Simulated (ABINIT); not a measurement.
# Which band structure is which?

GaP and InP in one structure type (F4̄3m), both calculated in ABINIT with the LDA functional. They differ in one element alone, Ga and In, which stand in one column of the periodic table. Each panel has its zero at its own valence-band top.

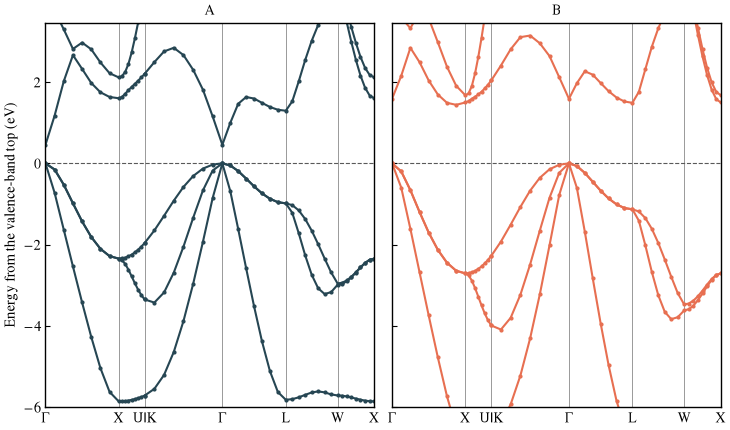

**Which panel shows which compound? The gap falls down the column in these runs.**

A is InP and B is GaP.

| compound | a (Å) | gap on the path (eV) | kind | valence top | conduction bottom |
| --- | --- | --- | --- | --- | --- |
| GaP | 5.45 | 1.44 | indirect | Γ | between X and Γ (about 12 % of the way from X) |
| InP | 5.87 | 0.46 | direct | Γ | Γ |

GaP is indirect and InP is direct. Spin–orbit coupling is left out, which matters most for the heaviest of them.

Wall times in the study that this comes from, which may hold more runs than are used here (ABINIT, LDA, 2 atoms), on shared hosts:

| run | formula | k-mesh | cutoff | hardware | wall time |
| --- | --- | --- | --- | --- | --- |
| SCF | GaP | 6×6×6 | 45 Ha | 4 MPI ranks of Arm Neoverse V1 | 15 s |
| bands | GaP | – | 45 Ha | 4 MPI ranks of Arm Neoverse V1 | 21 s |
| SCF | InP | 6×6×6 | 33 Ha | 8 MPI ranks of Arm Neoverse N1 | 12 s |
| bands | InP | – | 33 Ha | 8 MPI ranks of Arm Neoverse N1 | 17 s |

Each time is that of one step. Some steps read the files of earlier runs, which need not all be listed here.
